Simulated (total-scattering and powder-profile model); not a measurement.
# Reading crystallite size from peak widths: P₄S₅

P₄S₅, monoclinic, space group P2₁ (No. 4), with a = 6.554 Å, b = 11.162 Å, c = 6.901 Å and β = 111.7° (computed by DFT). The lines were simulated for Cu Kα₁ and Kα₂ radiation with everything equal but the crystallites: large ones, ones of 12 nm and 8 nm, and ones with a microstrain of 0.4 %. The left panel shows the shape that the simulation gives one line, without its neighbours; the right one shows the widths of all lines. All widths are those of the Kα₁ line alone; the Kα₂ line beside it widens the peak that is measured.

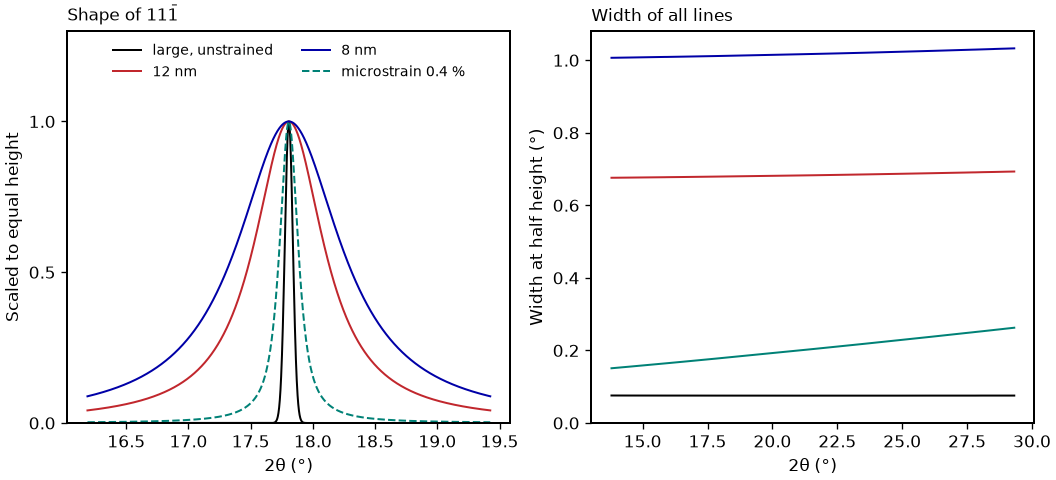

(111̄) at 17.8° is 0.075° wide for large, unstrained crystallites, which is the instrument's share, and 1.012° for crystallites of 8 nm. Scherrer's formula D = 0.9λ/(β cos θ), with the difference of 0.936° as β, gives 8.6 nm, close to the 8 nm put in. Microstrain, a spread of the lattice constants, broadens lines by 4ε tan θ and so acts most at high angles (0.151° to 0.263° wide over this range at 0.4 %), while the size broadens them by 1/cos θ, nearly evenly at low angles. That difference tells the two apart. Whether P₄S₅ takes this structure at room conditions isn't tested here.
